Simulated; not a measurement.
# CoH4Br2O2: the g tensor from first principles

Wanted: g, the zero-field splitting and the hyperfine couplings of CoH4Br2O2.

Calculated with an electronic-structure code; DFT, PBE+U, plane-wave PAW, PAW set soft_2, collinear spin, scalar-relativistic.

In doubt: on Fe and Co compounds r2SCAN can change the orbital order between nearby geometries, unless the shell is half filled (in some of the runs), which bears on forces and vibrations.

### Step 1. The structure

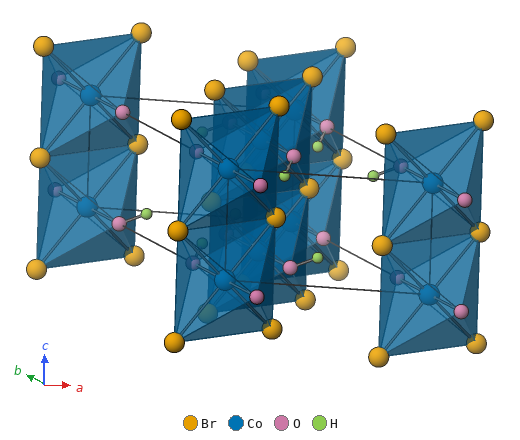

Start, viewed slightly off an axis; bromine orange, cobalt blue, oxygen pink, hydrogen green. This picture shows the conventional cell, with its axes. Some periodic images of atoms are drawn too.

Structure file:

```cif
data_structure
_symmetry_space_group_name_H-M 'P 1'
_symmetry_Int_Tables_number 1
_cell_length_a 5.9179
_cell_length_b 5.9179
_cell_length_c 3.8112
_cell_angle_alpha 97.573
_cell_angle_beta 97.573
_cell_angle_gamma 95.306
_cell_volume 130.33
loop_
_atom_site_label
_atom_site_type_symbol
_atom_site_fract_x
_atom_site_fract_y
_atom_site_fract_z
_atom_site_occupancy
Br1 Br 0.23723 0.23723 0.59126 1
Br2 Br 0.76277 0.76277 0.40874 1
Co3 Co 0.00000 0.00000 0.00000 1
O4 O 0.23207 0.76793 0.00000 1
O5 O 0.76793 0.23207 0.00000 1
H6 H 0.78906 0.38560 0.14438 1
H7 H 0.61440 0.21094 0.85562 1
H8 H 0.38560 0.78906 0.14438 1
H9 H 0.21094 0.61440 0.85562 1
```

The structure is a relaxed one from the Materials Project, so its cell can be off by a few per cent.

The primitive cell that is run holds one Co ion, whose images are parallel to it.

### Step 2. Ground state and spin-orbit pass

One collinear run gives the spin density, also at the nuclei; a second pass then couples the two spin channels by spin-orbit coupling for several directions of the moment, which gives orbital moments and direction energies. U = 4 eV on Co is meant to offset the tendency of semilocal functionals to spread the spin.

input.yaml

```yaml
crystal:
  lattice:
    - [3.9864266306, -4.3737944473, 0.0]
    - [3.9864266306, 4.3737944473, 0.0]
    - [-0.7456820419, 0.0, 3.7375535565]
  atoms:
    - { symbol: Br, position: [0.2372255, 0.2372255, 0.591259] }
    - { symbol: Br, position: [0.7627745, 0.7627745, 0.408741] }
    - { symbol: Co, position: [0.0, 0.0, 0.0], spin: 3.0 }
    - { symbol: O, position: [0.232074, 0.767926, 0.0] }
    - { symbol: O, position: [0.767926, 0.232074, 0.0] }
    - { symbol: H, position: [0.789063, 0.385595, 0.144379] }
    - { symbol: H, position: [0.614405, 0.210937, 0.855621] }
    - { symbol: H, position: [0.385595, 0.789063, 0.144379] }
    - { symbol: H, position: [0.210937, 0.614405, 0.855621] }
magnetization:
  spin_polarized: true
kpoints:
  mp_grid: { grid: [3, 3, 5] }
scf:
  lower_state_search: "off"
  occupations: { method: fermi_dirac, width: 0.01 }
hamiltonian:
  xc: pbe
  hubbard: [{ species: Co, l: d, u_eff: 4 }]
output:
  efg:
    contact_densities: true
    quadrupole_moments_barn: { Br: 0.2579, Co: 0.42, O: -0.02558, H: 0.00285783 }
  forces: true
  eigenstates:
    nscf_kmesh: { grid: [3, 3, 5] }
    top_band: c66
    magnetocrystalline_anisotropy:
      directions:
# [... lines on directions and stored grids left out ...]
```

Launch:

```bash
$ dft run input.yaml --threads 2 --pin off --max-ram 5120MiB --backend cpu --events-out ev --progress --plain --runs-dir out
```

Numbers of over 12 decimals in the logs are rounded to 6 here.

Log:

```text
[...]
Engine: dft, aarch64-unknown-linux-gnu
Pseudopotentials: kind: paw
Pseudopotential: Br, paw, valence charge 7, recommended cutoff 420 eV (normal), Br.paw
Pseudopotential: Co, paw, valence charge 17, recommended cutoff 420 eV (normal), Co.paw
Pseudopotential: O, paw, valence charge 6, recommended cutoff 420 eV (normal), O.paw
Pseudopotential: H, paw, valence charge 1, recommended cutoff 420 eV (normal), H.paw
Functional definition: PBE
  parameter kappa = 0.804
  parameter beta = 0.066725
  exchange = pbe_x(kappa = kappa, mu = beta*pi^2/3)
  correlation = pbe_c(beta = beta)
Crystal: 9 atoms, lattice volume = 130.335 Å³
Basis set: ecut = 420 eV, 2539 PW (Γ), exchange–correlation on 80×80×54 points (8 copies of the dense FFT grid, shifted against one another)
Bands: 34, of which v1, the nominal top of the filled ones, is band 24 counted from 1 (23 counted from 0)
Symmetry: 4 space group operations
Space group: C2/m (ITA 12), of the structure as read, at distance tolerance 5.1e-5 Å
Magnetic group: BNS 12.58 (UNI 65), of the structure as read, at distance tolerance 5.1e-5 Å
k-points: 16 of 45
Non-local potential: Br, projectors of the file, l = 0: 2, l = 1: 2, l = 2: 2
Non-local potential: Co, projectors of the file, l = 0: 3, l = 1: 2, l = 2: 3, l = 3: 1
Non-local potential: O, projectors of the file, l = 0: 2, l = 1: 2, l = 2: 1
Non-local potential: H, projectors of the file, l = 0: 2, l = 1: 1
PAW form: soft (Blöchl's): semilocal exchange-correlation on the pseudo side does not see the compensation charge
PAW one-centre angular grid: Br, 110 points (default); XC on 64 Gauss nodes
PAW one-centre angular grid: Co, 590 points (default); XC on 64 Gauss nodes
PAW one-centre angular grid: O, 110 points (default); XC on 64 Gauss nodes
PAW one-centre angular grid: H, 110 points (default); XC on 64 Gauss nodes
Initial density: superposition of atomic densities (chi_scale 0.1, normalization cell, long waves kept (reshape's long-wave potential 0.30 eV rms))
Starting moments: Σ|m| = 3 μB on 1 of 9 sites
Initial wavefunctions: pseudopotential atomic-orbital guess
Functional: x = pbe(κ = 0.804, μ = 0.219515), c = pbe(β = 0.066725)
SCF iter   1: F=—  HF=-11903.656612 eV  |F-HF|=—  |Δ(HF+E_count)|=         —  Δρ=2.72e-1 (↑5.22e-2 ↓2.72e-1)  dr2=1.32e2  dr2_m=1.53e1  M=0.678 μB ∫|m|=0.688 μB  β_m=0.30  ethr=3.10e-3  ⟨swp⟩=6.5  Hψ=5272  notcnv=0
preconditioner: auto → Kerker (q_TF=auto, 2.302 Å⁻¹)  [metal: Δε(μ)=0.006 eV  Ē_g=14.417 eV  σ=0.010 eV  W_gap=0.14  n_scr=32 (ndim 8)  ℏωp=20.3 eV  f_vac=0.036  D(μ)=16.63/eV (n_scr^D=238)]
spin=Collinear: Kerker preconditioning applied to the charge; magnetization (m = ρ↑ − ρ↓) channel mixes plain (no charge-response kernel on spin).
SCF iter   2: F=—  HF=-11892.659142 eV  |F-HF|=—  |Δ(HF+E_count)|=    1.10e1  Δρ=6.66e-2 (↑6.31e-2 ↓6.66e-2)  dr2=9.17e0  dr2_m=4.70e-1  M=3.000 μB ∫|m|=3.048 μB  β_m=0.30  ethr=3.10e-3  ⟨swp⟩=4.0  Hψ=2939  notcnv=0  defer=108
preconditioner: auto → Resta (q_TF=auto, 2.302 Å⁻¹)  ε∞=3.6  [insulator: Δε(μ)=0.093 eV  Ē_g=11.854 eV  σ=0.010 eV  W_gap=0.98  n_scr=32 (ndim 8)  ℏωp=19.2 eV  f_vac=0.010  D(μ)=0.17/eV (n_scr^D=0)  ε∞_Penn≈3.6]
spin=Collinear: Resta preconditioning applied to the charge; magnetization (m = ρ↑ − ρ↓) channel mixes plain (no charge-response kernel on spin).
SCF iter   3: F=—  HF=-11891.422326 eV  |F-HF|=—  |Δ(HF+E_count)|=    1.24e0  Δρ=3.77e-2 (↑2.92e-2 ↓3.77e-2)  dr2=2.60e0  dr2_m=2.59e-1  M=3.000 μB ∫|m|=3.030 μB  β_m=0.30  ethr=3.10e-3  ⟨swp⟩=2.9  Hψ=2347  notcnv=0  defer=141
Mixer restart at iter 3: flushing history
spin-set hold released at iteration 3 (the charge has settled, or the pull on large starting moments outlasts its swing): the magnetisation degrees of freedom join the quasi-Newton model from the next iteration; the mixer history was flushed
SCF iter   4: F=—  HF=-11891.530968 eV  |F-HF|=—  |Δ(HF+E_count)|=   1.09e-1  Δρ=2.39e-2 (↑1.47e-2 ↓2.39e-2)  dr2=1.06e0  dr2_m=1.27e-1  M=3.000 μB ∫|m|=3.026 μB  β_m=0.51  ethr=3.10e-3  ⟨swp⟩=2.2  Hψ=1898  notcnv=0  defer=158
SCF iter   5: F=—  HF=-11892.072773 eV  |F-HF|=—  |Δ(HF+E_count)|=   5.42e-1  Δρ=1.81e-2 (↑9.72e-3 ↓1.81e-2)  dr2=5.87e-1  dr2_m=3.12e-2  M=3.000 μB ∫|m|=3.035 μB  β_m=0.48  ethr=2.26e-3  ⟨swp⟩=2.9  Hψ=1817  notcnv=0  defer=157
SCF iter   6: F=—  HF=-11892.104610 eV  |F-HF|=—  |Δ(HF+E_count)|=   3.18e-2  Δρ=6.57e-3 (↑1.93e-3 ↓6.57e-3)  dr2=6.75e-2  dr2_m=1.35e-2  M=3.000 μB ∫|m|=3.035 μB  β_m=0.74  ethr=1.25e-3  ⟨swp⟩=2.2  Hψ=1676  notcnv=0  defer=152
SCF iter   7: F=—  HF=-11892.111239 eV  |F-HF|=—  |Δ(HF+E_count)|=   6.63e-3  Δρ=1.48e-3 (↑8.59e-4 ↓1.48e-3)  dr2=4.06e-3  dr2_m=2.45e-4  M=3.000 μB ∫|m|=3.033 μB  β_m=0.81  ethr=1.44e-4  ⟨swp⟩=3.2  Hψ=2230  notcnv=0  defer=147
SCF iter   8: F=—  HF=-11892.113604 eV  |F-HF|=—  |Δ(HF+E_count)|=   2.36e-3  Δρ=9.45e-4 (↑5.01e-4 ↓9.45e-4)  dr2=1.27e-3  dr2_m=1.65e-4  M=3.000 μB ∫|m|=3.032 μB  β_m=0.91  ethr=8.63e-6  ⟨swp⟩=2.0  Hψ=1868  notcnv=0  defer=147
SCF iter   9: F=—  HF=-11892.116615 eV  |F-HF|=—  |Δ(HF+E_count)|=   3.01e-3  Δρ=8.34e-4 (↑4.30e-4 ↓8.34e-4)  dr2=7.84e-4  dr2_m=1.55e-4  M=3.000 μB ∫|m|=3.032 μB  β_m=0.95  ethr=2.69e-6  ⟨swp⟩=2.6  Hψ=1878  notcnv=0  defer=147
[...]
SCF iter  19: F=—  HF=-11892.149330 eV  |F-HF|=—  |Δ(HF+E_count)|=   2.42e-3  Δρ=6.46e-4 (↑1.02e-4 ↓6.46e-4)  dr2=1.76e-4  dr2_m=1.18e-4  M=3.000 μB ∫|m|=3.034 μB  β_m=0.42  ethr=2.31e-7  ⟨swp⟩=2.9  Hψ=2172  notcnv=0  defer=147
SCF iter  20: F=—  HF=-11892.150468 eV  |F-HF|=—  |Δ(HF+E_count)|=   1.14e-3  Δρ=2.07e-4 (↑5.85e-5 ↓2.07e-4)  dr2=1.92e-5  dr2_m=1.14e-5  M=3.000 μB ∫|m|=3.035 μB  β_m=0.71  ethr=2.31e-7  ⟨swp⟩=2.7  Hψ=1956  notcnv=0  defer=147
SCF iter  21: F=—  HF=-11892.151049 eV  |F-HF|=—  |Δ(HF+E_count)|=   5.81e-4  Δρ=2.42e-4 (↑4.78e-5 ↓2.42e-4)  dr2=2.03e-5  dr2_m=1.69e-5  M=3.000 μB ∫|m|=3.035 μB  β_m=0.85  ethr=4.07e-8  ⟨swp⟩=3.1  Hψ=2649  notcnv=0  defer=147
SCF iter  22: F=—  HF=-11892.151144 eV  |F-HF|=—  |Δ(HF+E_count)|=   9.48e-5  Δρ=1.85e-4 (↑1.57e-5 ↓1.85e-4)  dr2=9.80e-6  dr2_m=1.03e-5  M=3.000 μB ∫|m|=3.035 μB  β_m=0.93  ethr=4.07e-8  ⟨swp⟩=2.5  Hψ=1802  notcnv=0  defer=147
SCF iter  23: F=—  HF=-11892.151165 eV  |F-HF|=—  |Δ(HF+E_count)|=   2.08e-5  Δρ=1.08e-4 (↑1.83e-5 ↓1.08e-4)  dr2=4.04e-6  dr2_m=3.36e-6  M=3.000 μB ∫|m|=3.035 μB  β_m=0.96  ethr=2.08e-8  ⟨swp⟩=2.9  Hψ=1834  notcnv=0  defer=147
SCF iter  24: F=—  HF=-11892.151194 eV  |F-HF|=—  |Δ(HF+E_count)|=   2.92e-5  Δρ=9.67e-5 (↑5.23e-5 ↓9.67e-5)  dr2=1.01e-5  dr2_m=1.95e-6  M=3.000 μB ∫|m|=3.035 μB  β_m=0.84  ethr=8.60e-9  ⟨swp⟩=3.0  Hψ=2470  notcnv=0  defer=147
SCF iter  25: F=—  HF=-11892.151198 eV  |F-HF|=—  |Δ(HF+E_count)|=   4.00e-6  Δρ=7.09e-5 (↑2.00e-5 ↓7.09e-5)  dr2=2.69e-6  dr2_m=1.33e-6  M=3.000 μB ∫|m|=3.035 μB  β_m=0.74  ethr=8.60e-9  ⟨swp⟩=2.3  Hψ=1755  notcnv=0  defer=147
SCF iter  26: F=—  HF=-11892.151227 eV  |F-HF|=—  |Δ(HF+E_count)|=   2.92e-5  Δρ=2.40e-5 (↑8.22e-6 ↓2.40e-5)  dr2=4.80e-7  dr2_m=1.34e-7  M=3.000 μB ∫|m|=3.035 μB  β_m=0.74  ethr=5.72e-9  ⟨swp⟩=3.0  Hψ=1893  notcnv=0  defer=147
SCF iter  27: F=—  HF=-11892.151228 eV  |F-HF|=—  |Δ(HF+E_count)|=   1.23e-6  Δρ=1.37e-5 (↑4.69e-6 ↓1.37e-5)  dr2=1.42e-7  dr2_m=4.65e-8  M=3.000 μB ∫|m|=3.035 μB  β_m=0.87  ethr=1.02e-9  ⟨swp⟩=2.4  Hψ=1725  notcnv=0  defer=147
SCF iter  28: F=-11892.151229 eV  HF=-11892.151229 eV  |F-HF|=3.03e-9  |Δ(HF+E_count)|=   2.42e-7  Δρ=2.41e-6 (↑1.21e-6 ↓2.41e-6)  dr2=1.18e-8  dr2_m=7.29e-10  M=3.000 μB ∫|m|=3.035 μB  ethr=2.13e-10  ⟨swp⟩=17.3  Hψ=8870  notcnv=0
SCF 1 converged in 28 iterations: F = -11892.151229 eV  dr2 = 1.18e-8
  greatest PAW one-centre occupation: 1.003 electrons in one spin orbital (limit 2), on the Co atom at site 2 (counted from 0), in its partial waves of l = 1
NSCF: frozen V_eff on 16 k-points
Magnetocrystalline anisotropy: 0 of 16 k-points coupled
Magnetocrystalline anisotropy: 16 of 16 k-points coupled
SCF converged after 28 iterations
Magnetization: 3.0000 μB (25.0000 up, 22.0000 down)
Absolute magnetization: 3.0329 μB (∫|ρ↑−ρ↓|, with the PAW one-centre terms)
Spin contamination: 0.0041 ħ² per cell (⟨S²⟩ above its minimum at these occupations)
Per-site moments (μB) at R_I (Å): [(0.058848, 0.970420), (0.058848, 0.970420), (2.527350, 0.837411), (0.016158, 0.406874), (0.016158, 0.406874), (0.000720409, 0.406874), (0.000720409, 0.406874), (0.000720409, 0.406874), (0.000720409, 0.406874)]
Free energy (F): -11892.151229 eV
Harris-Foulkes:  -11892.151229 eV  (|F-HF|=3.03e-9)
Internal energy: -11892.151229 eV  (E = F + TS)
E sigma→0 (E₀):  -11892.151229 eV
Fermi energy:    3.441076 eV
[...]
--- Forces (eV/Å), atoms counted from 1 ---
  atom   1  Br     0.00571931     0.00000000     0.03831583
  atom   2  Br    -0.00571931    -0.00000000    -0.03831583
  atom   3  Co     0.00000000     0.00000000     0.00000000
  atom   4  O      0.00000000    -0.18219737     0.00000000
  atom   5  O      0.00000000     0.18219737     0.00000000
  atom   6  H     -0.04935294    -0.02678649    -0.07101958
  atom   7  H      0.04935294    -0.02678649     0.07101958
  atom   8  H     -0.04935294     0.02678649    -0.07101958
  atom   9  H      0.04935294     0.02678649     0.07101958
  max |Σ_I F_I| component: 2.78e-17 eV/Å
--- PAW observables at the nuclei: V_zz in 10²¹ V/m², potentials from the cell's mean, atoms counted from 1 ---
  atom   1  Br V_zz =   -11.015574   η = 0.4807   by run symmetry: allowed   C_q = -68.6931 MHz
            electrostatic potential = -4904.549728 V   contact ρ = 293239.383380 e/Å³   contact ρ_s (e/Å³): all electrons +1.199364, valence +1.092539
  atom   2  Br V_zz =   -11.015574   η = 0.4807   by run symmetry: allowed   C_q = -68.6931 MHz
            electrostatic potential = -4904.549728 V   contact ρ = 293239.383380 e/Å³   contact ρ_s (e/Å³): all electrons +1.199364, valence +1.092539
  atom   3  Co V_zz =   -12.577193   η = 0.2942   by run symmetry: allowed   C_q = -127.7284 MHz
            electrostatic potential = -3376.991042 V   contact ρ = 114674.005464 e/Å³   contact ρ_s (e/Å³): all electrons -2.813420, valence +4.028193
  atom   4  O  V_zz =   -16.146897   η = 0.5278   by run symmetry: allowed   C_q = +9.9872 MHz
            electrostatic potential = -616.897919 V   contact ρ = 2153.939323 e/Å³   contact ρ_s (e/Å³): all electrons +0.608292, valence +0.644603
  atom   5  O  V_zz =   -16.146897   η = 0.5278   by run symmetry: allowed   C_q = +9.9872 MHz
            electrostatic potential = -616.897919 V   contact ρ = 2153.939323 e/Å³   contact ρ_s (e/Å³): all electrons +0.608292, valence +0.644603
[...]
atom   9  H  V_zz =    +3.521101   η = 0.1456   by run symmetry: allowed   C_q = +0.2433 MHz
            electrostatic potential = -35.361304 V   contact ρ = 2.863024 e/Å³   contact ρ_s (e/Å³): all electrons +0.004761, valence +0.004725
--- Band table (eV; the first three rows and the last of 32) ---
[...]
Occupation matrices written to <dir>
```

The job ended after 60 s (2 threads of Arm Neoverse V2, shared host; peak memory 0.6 GiB).

The cell carries 3.00 μB, S = 3/2 on each ion. Co (atom 3) has 2 O + 4 Br at 2.03 to 2.68 Å round it and 2.53 μB in its sphere.

The spin-orbit pass, by direction of the magnetisation (its table summed over the atoms):

```
direction  energy (meV)  orbital moment (μB)  on atom 3 (μB)
  [1 0 0]        0.0000               0.1791          0.1758
  [0 1 0]       -1.3224               0.2014          0.1990
  [0 0 1]       -0.0371               0.1135          0.1112
  [1 1 0]       -0.6596               0.1901          0.1872
  [1 0 1]        0.7087               0.1310          0.1270
  [0 1 1]       -0.6814               0.1575          0.1551
  [1 1 1]        0.0310               0.1544          0.1509
```

With g(n) = 2.0023 + L(n)/S, L and S summed over the cell's ions (S = 3/2), fitted to a symmetric tensor and averaged over the point group, the principal values are:

```
     g  axis x  axis y  axis z
2.0757    0.22    0.00    0.98
2.1240    0.98    0.00   -0.22
2.1366    0.00    1.00    0.00
```

The direction energies per ion, fitted to a tensor and divided by S(S − 1/2), give D = +9.37 cm⁻¹ (+281 GHz), E = +1.55 cm⁻¹ (+46.5 GHz).

Isotropic hyperfine couplings from the spin density at the nuclei:

```
atom  nucleus  atoms with this value  A_iso (MHz)
   3     ⁵⁹Co                      1       -146.8
   1     ⁸¹Br                      2         71.7
   4      ¹⁷O                      2        -18.2
   6       ¹H                      4          1.0
```

The ion's own value rests on core polarisation and comes out too small in this program at this level.

### Step 3. Cost against result

No level is known beforehand to be right for these quantities, so the functional, U and numerical settings are varied. All functionals run on PAW datasets made for PBE.

Times are on 2 threads of Arm Neoverse V2, shared host.

```
                            run   mesh  time  moment (μB)      g₁      g₂      g₃  D (MHz)  A_iso ⁵⁹Co (MHz)  A_iso ⁸¹Br (MHz)
                  PBE+U Co 4 eV  3×3×5  60 s         3.00  2.0757  2.1240  2.1366    2.8e5            -146.8              71.7
                            PBE  3×3×5  56 s         3.00  2.0681  2.1235  2.1263    3.5e5            -149.5              84.0
                  PBE+U Co 6 eV  3×3×5  85 s         3.00  2.0805  2.1248  2.1410    2.5e5            -144.1              65.0
                         r2SCAN  3×3×5  54 s         3.00  2.0458  2.0652  2.0696    1.6e5            -125.5              99.7
PBE+U Co 4 eV, smearing 0.05 eV  3×3×5  59 s         3.00  2.0757  2.1239  2.1366    2.8e5            -146.8              71.7
```

### Step 4. A poor choice and what it does

One setting is now spoilt on purpose, to see whether the program objects and how far the results move.

input.yaml: that of step 2 with these lines changed.

```diff
@@ -24,3 +24,3 @@
   xc: pbe
-  hubbard: [{ species: Co, l: d, u_eff: 4 }]
+  hubbard: [{ species: Co, l: d, u_eff: 12 }]
 output:
```

Log:

```text
[...]
Crystal: 9 atoms, lattice volume = 130.335 Å³
Basis set: ecut = 420 eV, 2539 PW (Γ), exchange–correlation on 80×80×54 points (8 copies of the dense FFT grid, shifted against one another)
Bands: 34, of which v1, the nominal top of the filled ones, is band 24 counted from 1 (23 counted from 0)
Symmetry: 4 space group operations
[...]
k-points: 16 of 45
[...]
Starting moments: Σ|m| = 3 μB on 1 of 9 sites
[...]
SCF iter   1: F=—  HF=-11896.432591 eV  |F-HF|=—  |Δ(HF+E_count)|=         —  Δρ=2.68e-1 (↑5.02e-2 ↓2.68e-1)  dr2=1.28e2  dr2_m=1.50e1  M=0.962 μB ∫|m|=0.967 μB  β_m=0.30  ethr=3.10e-3  ⟨swp⟩=6.5  Hψ=5263  notcnv=0
[...]
--- Forces (eV/Å), atoms counted from 1 ---
  atom   1  Br     0.28810560     0.00000000     0.06932441
  atom   2  Br    -0.28810560    -0.00000000    -0.06932441
  atom   3  Co     0.00000000     0.00000000     0.00000000
  atom   4  O      0.00000000    -0.64462585     0.00000000
  atom   5  O     -0.00000000     0.64462585    -0.00000000
  atom   6  H     -0.08410124    -0.02190830    -0.08980786
  atom   7  H      0.08410124    -0.02190830     0.08980786
  atom   8  H     -0.08410124     0.02190830    -0.08980786
  atom   9  H      0.08410124     0.02190830     0.08980786
  max |Σ_I F_I| component: 0.00e0 eV/Å
[...]
atom   1  Br V_zz =    -9.183287   η = 0.7152   by run symmetry: allowed   C_q = -57.2669 MHz
[...]
atom   2  Br V_zz =    -9.183287   η = 0.7152   by run symmetry: allowed   C_q = -57.2669 MHz
[...]
atom   3  Co V_zz =    -9.387166   η = 0.3620   by run symmetry: allowed   C_q = -95.3319 MHz
[...]
--- Band table (eV; the first three rows and the last of 32) ---
[...]
Occupation matrices written to <dir>
[key lines of the parts left out:]
SCF converged after 41 iterations
Magnetization: 3.0000 μB (25.0000 up, 22.0000 down)
Free energy (F): -11891.333678 eV
Fermi energy:    3.883805 eV
```

Wall time 87 s (2 threads); peak memory 0.65 GiB; 2.9 min of CPU time.

The run ends without an error, and it is unsound (U far beyond the range for this shell): g averages 2.1239 against 2.1121 and A_iso on Co (atom 3) is -135.2 MHz against -146.8. The fix: keep U in the range that such shells show, a few eV.

### Step 5. Summary of results

```json
{"spin": "S = 3/2 on Co (as for Co²⁺ high-spin d⁷), 2 O + 4 Br at 2.03 to 2.68 Å", "g": "2.0757, 2.1240, 2.1366", "D": "+9.37 cm⁻¹ (+281 GHz)", "E": "+1.55 cm⁻¹ (+46.5 GHz)", "A_iso on Co, atom 3": "-146.8 MHz (⁵⁹Co)", "A_iso on Br, atom 1": "71.7 MHz (⁸¹Br)", "A_iso on O, atom 4": "-18.2 MHz (¹⁷O)", "A_iso on H, atom 6": "1.0 MHz (¹H)"}
```

What this shows: As a paramagnet of local spins, CoH4Br2O2 has S = 3/2 on each ion and g = 2.0757, 2.1240, 2.1366, with D = +9.37 cm⁻¹ (+281 GHz) (PBE+U Co 4 eV); the run puts the contact coupling on Co at -147 MHz. The shift is positive: in a shell more than half full the orbital moment adds to the spin. D > 0: the spin prefers the plane across the main axis. The mean g shift is +0.104 at U = 0 eV, +0.110 at U = 4 eV and +0.113 at U = 6 eV. The run with smearing 0.05 eV moves g by less than 0.0001. Over the levels the principal g values move by up to 0.0715. Over the levels whose D holds up it spans +5.34 cm⁻¹ (+160 GHz) to +11.6 cm⁻¹ (+349 GHz). Orbital moments are counted in the atomic spheres alone, and such calculations usually give late ions like this one too small a g shift. The contact coupling of a d ion comes from core polarisation, which the runs underestimate, at times by more than half, by the functional and perhaps by the program's treatment of the core; the orbital part of the hyperfine coupling isn't included. Octahedral Co²⁺ has an unquenched orbital moment; its EPR is read with an effective spin 1/2, which this calculation doesn't give. The parallel pattern is a device, not a claim about the crystal's order. In it the couplings also hold the fields sent by neighbouring ions, which cancel in part in other patterns, so they aren't those of a dilute ion. In a concentrated magnet the direction energies also hold anisotropic exchange.

[Logs are printed without paths, hosts, clocks, repeated set-up lines and the standing remarks that a program may print on its own settings, such as how far it seeks lower states.]

[Hosts, paths, dates, database ids (printed as entryN), source tags and the programs' standing remarks are cut or masked in the printed files.]

[A later check with an all-electron program, on Mn²⁺ in one crystal, gave about the same coupling, so for Mn the shortfall against experiment is probably not the program's treatment of the core; other ions were not checked so.]
